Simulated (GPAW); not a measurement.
# The L₃ absorption edge of Ag

Silver (Ag), cubic, space group Fm3̄m (No. 225), a = 4.085 Å. Nearest to the absorbing atom are 12 Ag at 2.89 Å. The Ag L₃ edge was computed with RPBE in GPAW, from dipole transitions into the empty bands. One of the 8 atoms of the repeated cell carries a core hole, and the excited electron sits in the lowest empty state. The lines are broadened by a Gaussian of 2.4 eV full width that widens to 3.5 eV at 25 eV.

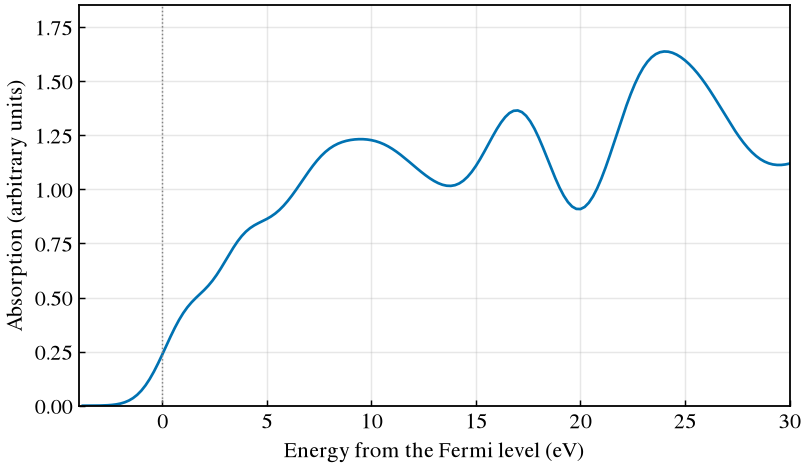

From a 2p level the dipole rule allows empty d and s states of the Ag atom; the d states dominate as a rule. The strongest maximum lies 24.1 eV above the Fermi level, with others at 9.5 eV and 16.9 eV. Half of the greatest height is reached at 4.2 eV. Only the L₃ part is shown: the L₂ edge isn't added. Only 5.8 Å part a hole from its images, so a larger cell could change the shape somewhat.

Wall times of the underlying runs (GPAW, RPBE, Ag, cutoff 430 eV), all on 4 MPI ranks of Intel Xeon Platinum 8488C (Sapphire Rapids), shared host:

| run | atoms | k-mesh | spectrum's k-mesh | empty bands | core hole | wall time |
| --- | --- | --- | --- | --- | --- | --- |
| SCF | 1 | 10×10×10 | – | – | – | 5.2 s |
| core-level spectrum | 8 | 5×5×5 | 6×6×6 | 84 | XCH | 41 s |
